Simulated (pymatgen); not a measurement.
# PbS: X-ray and neutron lines compared

PbS in the orthorhombic space group Amm2, a = 4.070 Å, b = 11.380 Å and c = 11.147 Å (computed by DFT). The two patterns below are simulations from the same structure, for Cu Kα radiation (1.5418 Å) and neutrons of 1.1545 Å (without magnetic scattering). The axis d doesn’t depend on the wavelength, so lines of the same planes stand at the same place.

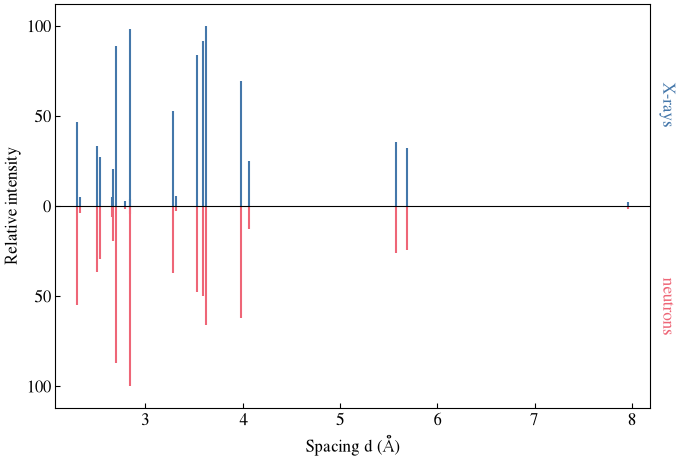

In the range that both cover, (111) (d = 3.624 Å) is the strongest line with X-rays and (122) (d = 2.846 Å) with neutrons. (031) goes from 91 % with X-rays to 50 % with neutrons. X-rays scatter from electrons, so Pb with 82 of them outweighs S with 16, and the atoms' scattering falls off towards small d. Neutrons scatter from nuclei, without such a fall-off, and with scattering lengths that have nothing to do with the number of electrons: 9.4 fm for Pb and 2.8 fm for S. The X-ray pattern was computed with the atoms at rest, the neutron pattern with B factors of 0.6 to 0.7 Å². Both patterns are scaled to their strongest line in the range shown; lines under about 1 % are missing. PbS normally takes another structure (Fm3̄m).

Wall times of the underlying runs (pymatgen, PbS), all on 1 thread of Arm Neoverse V1, shared host:

| run | wall time |
| --- | --- |
| X-ray powder pattern | 1.6 s |
| neutron powder pattern | 1.6 s |
